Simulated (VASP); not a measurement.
# Bands of Cs₂Se along high-symmetry lines under strain

Cs₂Se, trigonal, space group P3̄m1 (No. 164); a = 5.505 Å and c = 6.626 Å. Computed with LDA in VASP (6 × 6 × 4 k-points). Changes of the cell edges count from the unstrained cell. Each panel has its zero at its own valence-band top.

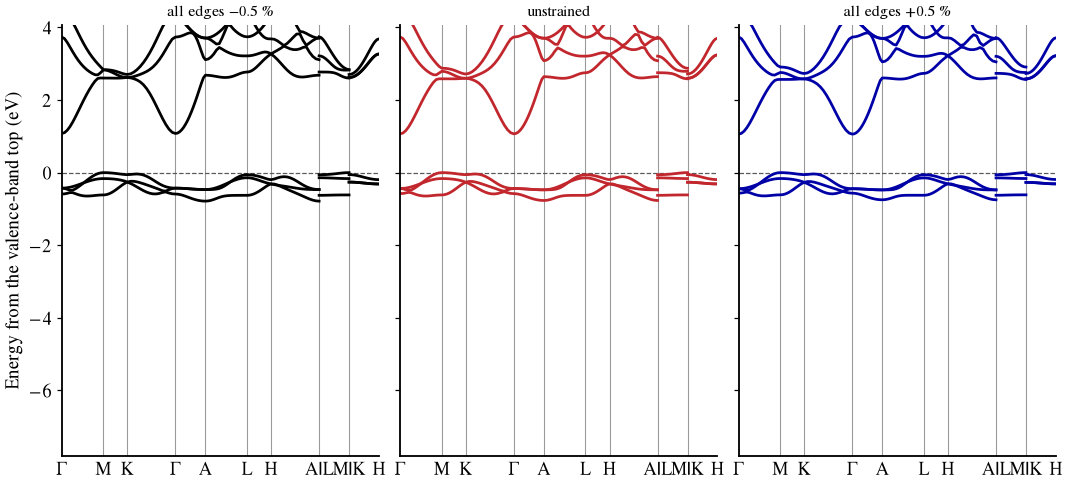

| cell | gap on the path (eV) | smallest vertical gap (eV) | valence top | conduction bottom |
| --- | --- | --- | --- | --- |
| all edges −0.5 % | 1.08 | 1.51 | M | Γ |
| unstrained | 1.07 | 1.51 | M | Γ |
| all edges +0.5 % | 1.06 | 1.50 | M | Γ |

The gap on this path changes by less than 0.02 eV. Gaps from LDA tend to fall short of measured ones, often by a third or more. Spin–orbit coupling isn't included. The structure is taken as given: this run doesn't tell whether it is the form that the compound takes at room conditions.

Measured cost of the runs behind these results (VASP, SCF and bands, LDA, Cs2Se, 3 atoms, k-mesh 6×6×4, cutoff 400 eV): 3 runs, 46 to 51 s each, on 4 MPI ranks of Intel Xeon Platinum 8488C (Sapphire Rapids), shared host.
